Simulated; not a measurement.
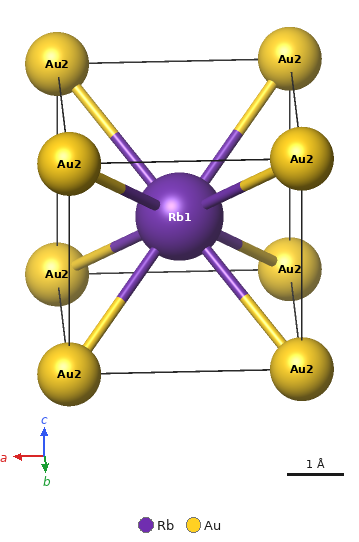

**Figure 1.** The structure as given in the input (ball-and-stick view of the cell of the calculation, seen at an oblique angle; atoms are numbered from 1 in the order of the input).

Run report: RbAu, single-point calculation

System: RbAu (Pm-3m, 2 atoms in the cell).
Method: DFT PBE, scalar-relativistic, plane waves, PAW, no spin polarisation.

The structure was made by swapping elements on the sites of another compound; it need not be a known phase. It belongs to a series of runs on one base structure; here: band edges sought over the zone. Figures and captions count atoms from 1; the log counts them from 0 in places.

### Output
```
Engine: dft, x86_64-unknown-linux-gnu
Pseudopotentials: kind: paw
Pseudopotential: Rb, paw, valence charge 9, recommended cutoff 420 eV (normal), Rb.paw
Pseudopotential: Au, paw, valence charge 19, recommended cutoff 420 eV (normal), Au.paw
Functional definition: PBE
  parameter kappa = 0.804
  parameter beta = 0.06672455060314922
  exchange = pbe_x(kappa = kappa, mu = beta*pi^2/3)
  correlation = pbe_c(beta = beta)
Crystal: 2 atoms, lattice volume = 73.309 Å³
Basis set: ecut = 420 eV, 1365 PW (Γ), exchange–correlation on 60×60×60 points (8 copies of the dense FFT grid, shifted against one another)
Bands: 18, of which v1, the nominal top of the filled ones, is band 14 counted from 1 (13 counted from 0)
Symmetry: 48 space group operations
Space group: Pm-3m (ITA 221), of the structure as read, at distance tolerance 4.2e-5 Å
k-points: 35 of 512
Non-local potential: Rb, projectors of the file, l = 0: 3, l = 1: 2, l = 2: 2
Non-local potential: Au, projectors of the file, l = 0: 3, l = 1: 2, l = 2: 2, l = 3: 1
PAW form: soft (Blöchl's): semilocal exchange-correlation on the pseudo side does not see the compensation charge
PAW one-centre angular grid: Rb, 110 points (default); XC on 64 Gauss nodes
PAW one-centre angular grid: Au, 590 points (default); XC on 64 Gauss nodes
Initial density: read from a saved state, or passed on in memory by an earlier SCF of this step, an earlier step, the calling program or the single point that the run made first
Initial wavefunctions: pseudopotential atomic-orbital guess
Functional: x = pbe(κ = 0.804, μ = 0.2195149727645171), c = pbe(β = 0.06672455060314922)
iter 1 solved again at ethr=2.78e-7 eV; its pass at ethr=3.10e-3 eV (dr2=7.79e-5 eV) is discarded
SCF iter   1: F=—  HF=-16417.219355 eV  |F-HF|=—  |Δ(HF+E_count)|=         —  Δρ=8.03e-7  dr2=1.04e-9  ethr=2.78e-7  ⟨swp⟩=3.5  Hψ=5100  notcnv=0
eigensolver tolerance schedule: the retry pair's looser diagonalisation over-reported the residual by 75039.60 of it (diagonalisation noise at an unbounded share of the residual, at the tolerance the schedule requests for it); recorded, not acted on — ethr = c·dr2/N_el stays at c = 1.0e-1
preconditioner: auto → Resta (q_TF=auto, 2.324 Å⁻¹)  ε∞=4.9  [insulator: Δε(μ)=0.388 eV  Ē_g=9.365 eV  σ=0.020 eV  W_gap=1.00  n_scr=18 (ndim 8)  ℏωp=18.4 eV  f_vac=0.025  D(μ)=0.00/eV (n_scr^D=0)  ε∞_Penn≈4.9]
SCF iter   2: F=-16417.219356 eV  HF=-16417.219356 eV  |F-HF|=2.62e-10  |Δ(HF+E_count)|=   2.53e-8  Δρ=4.82e-7  dr2=3.06e-10  ethr=3.71e-12  ⟨swp⟩=7.4  Hψ=3093  notcnv=0
SCF 1 converged in 2 iterations: F = -16417.219356 eV  dr2 = 3.06e-10
  greatest PAW one-centre occupation: 1.000 electrons in one spin orbital (limit 2), on the Au atom at site 1 (counted from 0), in its partial waves of l = 0
NSCF: frozen V_eff on 20 k-points
NSCF: frozen V_eff on 20 k-points
NSCF: frozen V_eff on 20 k-points
NSCF: frozen V_eff on 5 k-points
NSCF: frozen V_eff on 8 k-points
NSCF: frozen V_eff on 8 k-points
NSCF: frozen V_eff on 8 k-points
NSCF: frozen V_eff on 8 k-points
NSCF: frozen V_eff on 8 k-points
NSCF: frozen V_eff on 3 k-points
SCF converged after 2 iterations
Free energy (F): -16417.219356 eV
Harris-Foulkes:  -16417.219356 eV  (|F-HF|=2.62e-10)
Internal energy: -16417.219356 eV  (E = F + TS)
E sigma→0 (E₀):  -16417.219356 eV
Fermi energy:    6.758358 eV
--- Per-component energies (eV) ---
  E_band       = -505.407103
  E_kinetic    = 800.935662
  E_local      = -3562.343055  (includes V_loc(G=0)·N_el)
  E_nonlocal   = 246.355345
  E_hartree    = 1411.375081
  E_xc         = -358.795247
  E_vxc        = -412.039261  (∫ρ·V_xc dr)
  E_paw        = -12325.535604  (= ΣΔE_a)
  E_vpaw       = -401.066228  (= ΣTr[D̂ρ^β])
  E_aug_tail   = 0.001414  (compensation charges beyond the density's cutoff)
  E_ewald      = -2629.212953
  E_smearing   = -0.000000  (= −TS)
  E_closure    = -0.000000  (closes the sum)
  Σ components = -16417.219356   (vs F -16417.219356, Δ=0.00e0)
--- Forces (eV/Å), atoms counted from 1 ---
  atom   1  Rb     0.00000000     0.00000000     0.00000000
  atom   2  Au     0.00000000    -0.00000000     0.00000000
  max |Σ_I F_I| component: 4.84e-29 eV/Å
--- Stress (GPa, compression-positive) ---
        0.091719      -0.000000       0.000000
       -0.000000       0.091719       0.000000
        0.000000       0.000000       0.091719
  P = ⅓ Tr σ = 0.0917 GPa (0.917 kbar)
--- Band table (eV; the first three rows and the last of 35) ---
  k-point 0: bands = ["-97.2845", "-48.7398", "-48.7398", "-48.7398", "-20.4745", "-4.4657", "-4.4657", "-4.4657", "2.9032", "3.7561", "3.7561", "4.1908", "4.1908", "4.1908", "11.2799", "11.2799", "12.7465", "12.7465"]
  k-point 1: bands = ["-97.2845", "-48.7399", "-48.7398", "-48.7398", "-20.4720", "-4.5202", "-4.4623", "-4.4623", "3.0765", "3.7685", "3.8120", "4.1810", "4.1810", "4.1953", "10.6741", "11.2831", "12.4898", "12.4898"]
  k-point 2: bands = ["-97.2845", "-48.7402", "-48.7398", "-48.7398", "-20.4660", "-4.6469", "-4.4541", "-4.4541", "3.5154", "3.7987", "4.0029", "4.1579", "4.1579", "4.2062", "9.1966", "11.2914", "12.0056", "12.0056"]
  k-point 34: bands = ["-97.2845", "-48.7404", "-48.7404", "-48.7404", "-20.4265", "-4.6982", "-4.6982", "-4.6982", "4.0204", "4.0204", "4.0204", "4.4226", "4.4226", "6.5647", "8.3853", "8.3853", "8.3853", "14.4496"]
```

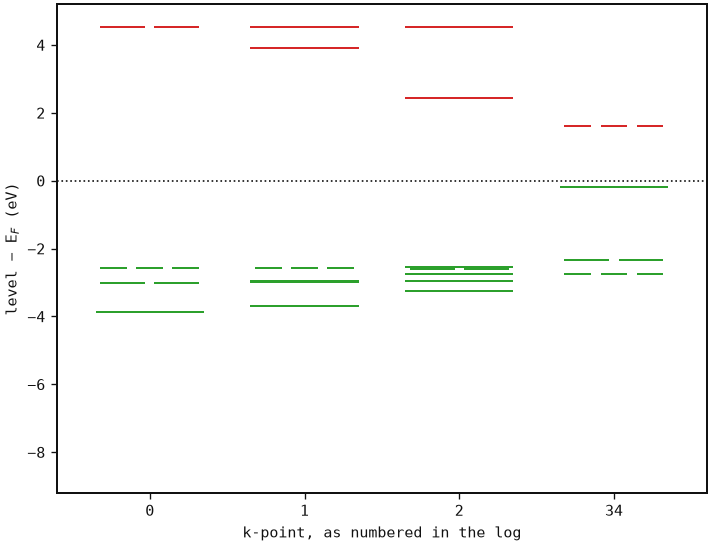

**Figure 2.** Kohn–Sham levels near the Fermi level (dotted) at the few k-points that the log prints; levels within 0.02 eV of each other stand side by side. Among these points the highest filled and lowest empty levels are 1.82 eV apart; the gap on the full mesh, 0.39 eV, has an edge at a point that isn't printed.

The run was set up as follows.

### The input
```yaml
crystal:
  lattice:
    - [4.1852188899, 0.0, 0.0]
    - [0.0, 4.1852188899, 0.0]
    - [0.0, 0.0, 4.1852188899]
  atoms:
    - { symbol: Rb, position: [0.5, 0.5, 0.5] }
    - { symbol: Au, position: [0.0, 0.0, 0.0] }
basis:
  ecutwfc: 420
kpoints:
  mp_grid: { grid: [8, 8, 8] }
  band_path: { path: [VBM, CBM], npoints: 2 }
hamiltonian:
  xc: pbe
scf:
  occupations: { method: gaussian, width: 0.02 }
output:
  forces: true
  stress: true
  eigenvalues: true
checkpoint:
  read: start.run
  write: ck
  compress: false
  write_wavefunctions: false
  write_every: 100000
```

### Results in brief

| quantity | value |
| --- | --- |
| outcome | converged |
| space group (tolerance 0.01 Å) | Pm-3m (221) |
| electrons treated | 28 |
| free energy | −16417.2194 eV |
| Fermi energy | 6.758 eV |
| gap on the k-point mesh | 0.39 eV |
| gap on the band path | 0.39 eV |
| pressure | 0.09 GPa |
| largest force (length of the vector) | under 0.001 eV/Å |
| hardware | 1 thread of an x86-64 CPU, shared host |
| wall time | 4.4 s |
| peak memory | 0.44 GiB |

Spin–orbit coupling is left out, which matters for Au.
